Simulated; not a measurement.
# C2H7GaO: one molecule under many settings

How do the results and run time of C2H7GaO respond when the settings are drawn wide?

The runs use an electronic-structure code, Gaussian basis; the settings change from run to run.

## (1) The molecule

The geometry comes from an earlier relaxation with PBE0-D4 in a triple-zeta def2 set; it is a stationary point, not always the lowest conformer.

SMILES `CO[CH2][GaH2]`, 11 atoms, charge 0, spin multiplicity 1.

Atoms are counted from 1 here; the program's logs count them from 0.

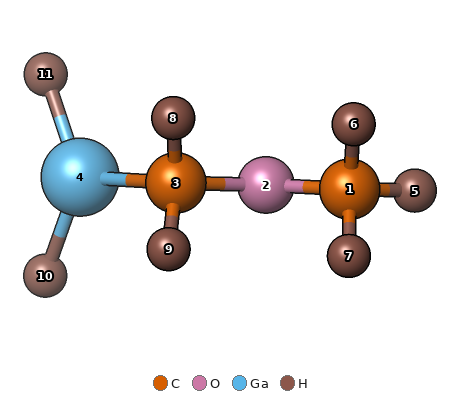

The structure; carbon orange, oxygen pink, gallium blue, hydrogen brown; atoms are numbered from 1 in the order of the file.

## (2) B2GP-PLYP/def2-mTZVPP

Set apart from the defaults: relativity set to scalar.

in.yaml reads:

```yaml
crystal:
  periodic: [false, false, false]
  atoms:
    - {symbol: C, position_ang: [-0.666951, 1.688763, 0.083166]}
    - {symbol: O, position_ang: [-0.527248, 0.352366, -0.319307]}
    - {symbol: C, position_ang: [0.535869, -0.318939, 0.339630]}
    - {symbol: Ga, position_ang: [0.374743, -2.116579, -0.503706]}
    - {symbol: H, position_ang: [-1.500644, 2.119704, -0.473043]}
    - {symbol: H, position_ang: [-0.877425, 1.758270, 1.159133]}
    - {symbol: H, position_ang: [0.244261, 2.263741, -0.131011]}
    - {symbol: H, position_ang: [0.377944, -0.321626, 1.427316]}
    - {symbol: H, position_ang: [1.493802, 0.181972, 0.140759]}
    - {symbol: H, position_ang: [1.085911, -2.395671, -1.876503]}
    - {symbol: H, position_ang: [-0.540252, -3.212001, 0.153557]}
basis:
  gaussian: {orbitals: def2-mTZVPP}
hamiltonian: {xc: {name: B2GP-PLYP}, pseudopotentials: {relativity: scalar}}
```

On the command line:

```console
> dft run in.yaml --threads 4 --pin off --events-out ev --progress --plain --max-ram 10444MiB
```

Standard output:

```text
Functional definition: B2GP-PLYP
  name "B2GP-PLYP"
  cite "Karton, Tarnopolsky, Lamère, Schatz & Martin, J. Phys. Chem. A 112, 12868 (2008) doi:10.1021/jp801805p"
  cite "Becke, Phys. Rev. A 38, 3098 (1988) doi:10.1103/PhysRevA.38.3098"
  cite "Lee, Yang & Parr, Phys. Rev. B 37, 785 (1988) doi:10.1103/PhysRevB.37.785"
  parameter a = 0.65
  parameter c = 0.36
  exchange = (1 - a)*b88_x + a*exact_x
  correlation = (1 - c)*lyp_c + c*(mp2_os + mp2_ss)
1238 factors; integrals over basis functions are off by at most 1.3e-3 eV
mean field evaluation 1: about -56995.4047 eV, gradient 3.8e1 eV
mean field evaluation 2: about -56995.4313 eV, gradient 3.8e1 eV
mean field evaluation 4: about -56998.3763 eV, gradient 4.3e0 eV
mean field evaluation 8: about -56998.4094 eV, gradient 2.9e-1 eV
mean field evaluation 16: about -56998.4096 eV, gradient 9.7e-5 eV
mean field -56998.40960338 eV, -2094.6529180144 hartree, gradient 8.1e-6 eV, S^2 0.000000; 0 other end points of the search recorded, 0 dependent functions left out
12 core orbitals not correlated: weight in the atoms' cores, before any rotation towards them, 1.000 or more for the frozen orbitals, at most 0.000 for the correlated occupied ones
reference -56998.40973737 eV, -2094.6529229388 hartree; 17, 17 occupied and 104, 104 virtual orbitals, 1238 factors
second order -22.52244702 eV of doubles, -0.00000000 eV of singles
Total energy: -57006.51781830 eV, -2094.9508894170 hartree
Relativity: scalar
```

Run time: 2.4 s. Hardware: 4 threads of Arm Neoverse V1, shared host; peak memory 0.28 GiB.

## (3) B97M-V/6-31G*

Set apart from the defaults: a grid of angular degree 11, the search for lower states set to light.

in.yaml: that of step 2 with these lines changed.

```diff
@@ -15,3 +15,5 @@
 basis:
-  gaussian: {orbitals: def2-mTZVPP}
-hamiltonian: {xc: {name: B2GP-PLYP}, pseudopotentials: {relativity: scalar}}
+  gaussian: {orbitals: "6-31G*", final_grid: {core_spheres: 5, valence_spheres: 4, degree: 11}}
+hamiltonian: {xc: {name: B97M-V}}
+scf: {lower_state_search: light}
+output: {forces: true}
```

Same command.

Standard output (excerpt; [...] marks lines left out):

```text
Functional definition: B97M-V
  name "B97M-V"
  cite "Mardirossian & Head-Gordon, J. Chem. Phys. 142, 074111 (2015) doi:10.1063/1.4907719"
  cite "Becke, J. Chem. Phys. 107, 8554 (1997) doi:10.1063/1.475007"
  cite "Vydrov & Van Voorhis, J. Chem. Phys. 133, 244103 (2010) doi:10.1063/1.3521275"
  # Of w^i u^j: cxij and so on, Table III.
[...]
  gx(w, u) = cx00 + cx01*u + cx02*u^2 + (cx10 + cx11*u)*w
  gss(w, u) = css00 + css02*u^2 + css10*w + (css32*w^3 + css42*w^4)*u^2
  gos(w, u) = cos00 + cos01*u + cos03*u^3 + cos10*w + cos32*w^3*u^2
[...]
      + integral(e_c_pw_mod_opposite_spin*gos(b97_w_opposite, b97_u_opposite)) + vv10(b, c)
1177 factors; their error is unknown
[...]
mean field -56593.51072826 eV, -2079.7731588042 hartree, gradient 7.1e-5 eV, S^2 0.000000; 0 other end points of the search recorded, 0 dependent functions left out
[...]
Atom 1 at    -0.527248     0.352366    -0.319307 Å, force    -0.130239    -0.194527    -0.253594 eV/Å
Atom 2 at     0.535869    -0.318939     0.339630 Å, force     0.177926    -0.283177     0.187570 eV/Å
Atom 3 at     0.374743    -2.116579    -0.503706 Å, force     0.003886     0.201621     0.053346 eV/Å
Atom 4 at    -1.500644     2.119704    -0.473043 Å, force     0.083709    -0.132524     0.073927 eV/Å
Atom 5 at    -0.877425     1.758270     1.159133 Å, force     0.015156    -0.076116    -0.097448 eV/Å
Atom 6 at     0.244261     2.263741    -0.131011 Å, force    -0.088842    -0.072088    -0.052666 eV/Å
Atom 7 at     0.377944    -0.321626     1.427316 Å, force    -0.015527     0.129159    -0.015412 eV/Å
Atom 8 at     1.493802     0.181972     0.140759 Å, force    -0.096141     0.150817     0.003880 eV/Å
Atom 9 at     1.085911    -2.395671    -1.876503 Å, force     0.045047     0.006265    -0.109413 eV/Å
Atom 10 at    -0.540252    -3.212001     0.153557 Å, force    -0.119604    -0.067527     0.033930 eV/Å
Dipole moment:     0.147877     0.220296     0.212506 e Å
```

Run time: 2.8 s. Hardware: 4 threads of Arm Neoverse V1, shared host.

Largest force 0.401 eV/Å, dipole 1.63 D.

## (4) LC-wPBE/def2-mTZVP

This run has charge +1, multiplicity 2, density fitting with def2-universal-jkfit.

in.yaml: that of step 3 with these lines changed.

```diff
@@ -15,5 +15,5 @@
 basis:
-  gaussian: {orbitals: "6-31G*", final_grid: {core_spheres: 5, valence_spheres: 4, degree: 11}}
-hamiltonian: {xc: {name: B97M-V}}
-scf: {lower_state_search: light}
-output: {forces: true}
+  gaussian: {orbitals: def2-mTZVP, fitting: {mean_field: def2-universal-jkfit}}
+total_charge: 1
+magnetization: {spin_polarized: true, initial_magnetization: 1}
+hamiltonian: {xc: {name: LC-wPBE}}
```

Same command.

Standard output (excerpt; [...] marks lines left out):

```text
Functional definition: LC-wPBE
  name "LC-wPBE"
  cite "Vydrov & Scuseria, J. Chem. Phys. 125, 234109 (2006) doi:10.1063/1.2409292"
  cite "Heyd & Scuseria, J. Chem. Phys. 120, 7274 (2004) doi:10.1063/1.1668634"
  cite "Ernzerhof & Perdew, J. Chem. Phys. 109, 3313 (1998) doi:10.1063/1.476928"
  cite "Perdew, Burke & Ernzerhof, Phys. Rev. Lett. 77, 3865 (1996) doi:10.1103/PhysRevLett.77.3865"
  parent pbe
[...]
619 factors; integrals over basis functions are off by at most 8.8e-1 eV
619 factors; integrals over basis functions are off by at most 1.1e-4 eV
[...]
mean field -56593.97741511 eV, -2079.7903092298 hartree, gradient 4.2e-6 eV, S^2 0.756203; 4 other end points of the search recorded, 0 dependent functions left out
reference -56593.97741512 eV, -2079.7903092301 hartree; 29, 28 occupied and 90, 91 virtual orbitals, 619 factors
Total energy: -56593.97741512 eV, -2079.7903092301 hartree
```

It took 11 s on 4 threads of Arm Neoverse V1, shared host; peak memory 0.35 GiB.

⟨S²⟩ 0.756.

## (5) wB97X/cc-pVTZ-DK

Options: atoms shaken by 0.15 Å, a point charge of 0.50 e beside it, the search for lower states set to off.

in.yaml reads:

```yaml
crystal:
  periodic: [false, false, false]
  atoms:
    - {symbol: C, position_ang: [-0.663898, 1.632836, 0.088663]}
    - {symbol: O, position_ang: [-0.350067, 0.252771, -0.244896]}
    - {symbol: C, position_ang: [0.552295, -0.435561, 0.362750]}
    - {symbol: Ga, position_ang: [0.532628, -2.112312, -0.671657]}
    - {symbol: H, position_ang: [-1.407915, 2.134605, -0.607281]}
    - {symbol: H, position_ang: [-0.563484, 1.521896, 1.063492]}
    - {symbol: H, position_ang: [0.266410, 2.175690, -0.036085]}
    - {symbol: H, position_ang: [0.527630, -0.130383, 1.364990]}
    - {symbol: H, position_ang: [1.712408, 0.377712, -0.012949]}
    - {symbol: H, position_ang: [1.259163, -2.019125, -1.688748]}
    - {symbol: H, position_ang: [-0.078699, -3.080611, 0.155380]}
basis:
  gaussian: {orbitals: cc-pVTZ-DK, point_charges: [{charge: 0.50, position_ang: [4.552, -0.617, 0.086]}]}
hamiltonian: {xc: {name: wB97X}}
scf: {lower_state_search: off}
output: {forces: true}
```

The command is unchanged.

Standard output (excerpt; [...] marks lines left out):

```text
Functional definition: wB97X
  name "wB97X"
  cite "Chai & Head-Gordon, J. Chem. Phys. 128, 084106 (2008) doi:10.1063/1.2834918"
  cite "Becke, J. Chem. Phys. 107, 8554 (1997) doi:10.1063/1.475007"
[...]
  # The coefficients of nought are those of the uniform gas.
[...]
      + exact_x_lr(omega)
[...]
      + integral(e_c_pw_opposite_spin*poly(b97_u_opposite, 1, cos1, cos2, cos3, cos4))
[...]
1313 factors; their error is unknown
333 factors; integrals over basis functions are off by at most 7.9e-6 eV
[...]
mean field -57130.17871109 eV, -2099.4953434066 hartree, gradient 5.0e-6 eV, S^2 0.000000; 0 other end points of the search recorded, 0 dependent functions left out
[...]
reference -57130.17867109 eV, -2099.4953419365 hartree; 29, 29 occupied and 202, 202 virtual orbitals, 1313 factors
Total energy: -57130.17867109 eV, -2099.4953419365 hartree
Relativity: scalar
[...]
Atom 2 at     0.552295    -0.435561     0.362750 Å, force     5.392930     2.456037    -0.424753 eV/Å
Atom 3 at     0.532628    -2.112312    -0.671657 Å, force    -3.022173     1.042498     6.245675 eV/Å
Atom 4 at    -1.407915     2.134605    -0.607281 Å, force     0.345590    -1.230904     1.715019 eV/Å
Atom 5 at    -0.563484     1.521896     1.063492 Å, force    -1.876063     0.768342     5.277118 eV/Å
Atom 6 at     0.266410     2.175690    -0.036085 Å, force     0.697432     0.423568    -0.931424 eV/Å
Atom 7 at     0.527630    -0.130383     1.364990 Å, force     0.433466    -0.672724     2.327982 eV/Å
Atom 8 at     1.712408     0.377712    -0.012949 Å, force    -1.375014    -2.178146     1.069989 eV/Å
Atom 9 at     1.259163    -2.019125    -1.688748 Å, force     4.457698     0.403465    -7.064788 eV/Å
Atom 10 at    -0.078699    -3.080611     0.155380 Å, force    -1.406229    -2.160682     1.014440 eV/Å
Dipole moment:    -0.400935     0.019581    -0.050454 e Å
Checks for a lower state left out: stability, starts, cluster_reference, orbital_swaps, neighbouring_geometries, increment
```

Wall time 7 s (4 threads of Arm Neoverse V1, shared host); peak memory 0.71 GiB.

Largest force 8.363 eV/Å, dipole 1.94 D.

## (6) revPBE0/cc-pVTZ-DK

Set apart from the defaults: charge -1, multiplicity 2, atoms shaken by 0.15 Å.

in.yaml reads:

```yaml
crystal:
  periodic: [false, false, false]
  atoms:
    - {symbol: C, position_ang: [-0.752220, 1.860361, 0.155610]}
    - {symbol: O, position_ang: [-0.541598, 0.203699, -0.332521]}
    - {symbol: C, position_ang: [0.689501, -0.415719, 0.484396]}
    - {symbol: Ga, position_ang: [0.494476, -2.284838, -0.772538]}
    - {symbol: H, position_ang: [-1.340917, 2.015997, -0.422822]}
    - {symbol: H, position_ang: [-0.771417, 1.580369, 1.221237]}
    - {symbol: H, position_ang: [0.074444, 1.923372, -0.173666]}
    - {symbol: H, position_ang: [0.556036, -0.505135, 1.472979]}
    - {symbol: H, position_ang: [1.457714, 0.213745, 0.093253]}
    - {symbol: H, position_ang: [1.162453, -2.492632, -1.923608]}
    - {symbol: H, position_ang: [-0.649915, -3.192419, 0.044621]}
basis:
  gaussian: {orbitals: cc-pVTZ-DK}
total_charge: -1
magnetization: {spin_polarized: true, initial_magnetization: 1}
hamiltonian: {xc: {name: revPBE0}}
output: {forces: true}
```

Launched as before.

Standard output (excerpt; [...] marks lines left out):

```text
Functional definition: revPBE0
  name "revPBE0"
  cite "Zhang & Yang, Phys. Rev. Lett. 80, 890 (1998) doi:10.1103/PhysRevLett.80.890"
  cite "Adamo & Barone, J. Chem. Phys. 110, 6158 (1999) doi:10.1063/1.478522"
  cite "Perdew, Burke & Ernzerhof, Phys. Rev. Lett. 77, 3865 (1996) doi:10.1103/PhysRevLett.77.3865"
[...]
1349 factors; their error is unknown
[...]
mean field -57121.86040564 eV, -2099.1896513197 hartree, gradient 4.0e-5 eV, S^2 0.760629; 0 other end points of the search recorded, 0 dependent functions left out
[...]
reference -57121.86045239 eV, -2099.1896530378 hartree; 30, 29 occupied and 201, 202 virtual orbitals, 1349 factors
Total energy: -57121.86045239 eV, -2099.1896530378 hartree
Relativity: scalar
Atom 0 at    -0.752220     1.860361     0.155610 Å, force     3.825397    -8.620574    15.155640 eV/Å
Atom 1 at    -0.541598     0.203699    -0.332521 Å, force     1.061435    -0.076276     2.336993 eV/Å
Atom 2 at     0.689501    -0.415719     0.484396 Å, force    -2.269877    -0.634067    -7.645317 eV/Å
Atom 3 at     0.494476    -2.284838    -0.772538 Å, force    -2.709657     1.513922     6.104777 eV/Å
Atom 4 at    -1.340917     2.015997    -0.422822 Å, force   -13.635821     4.090686   -11.183617 eV/Å
Atom 5 at    -0.771417     1.580369     1.221237 Å, force    -0.856988     1.238121    -0.595941 eV/Å
Atom 6 at     0.074444     1.923372    -0.173666 Å, force    11.188659     2.543855    -3.685902 eV/Å
Atom 7 at     0.556036    -0.505135     1.472979 Å, force    -0.678884    -0.044113     3.725043 eV/Å
Atom 8 at     1.457714     0.213745     0.093253 Å, force     1.148251     0.266030     0.498067 eV/Å
Atom 9 at     1.162453    -2.492632    -1.923608 Å, force     2.237510    -0.650066    -4.014210 eV/Å
Atom 10 at    -0.649915    -3.192419     0.044621 Å, force     0.689975     0.372484    -0.695532 eV/Å
Dipole moment:     0.074804     0.648232     0.082176 e Å
```

Run time: 7.5 s. Hardware: 4 threads of Arm Neoverse V1, shared host; peak memory 0.78 GiB.

Largest force 18.104 eV/Å, ⟨S²⟩ 0.761.

(Continued in part 2 of 2.)
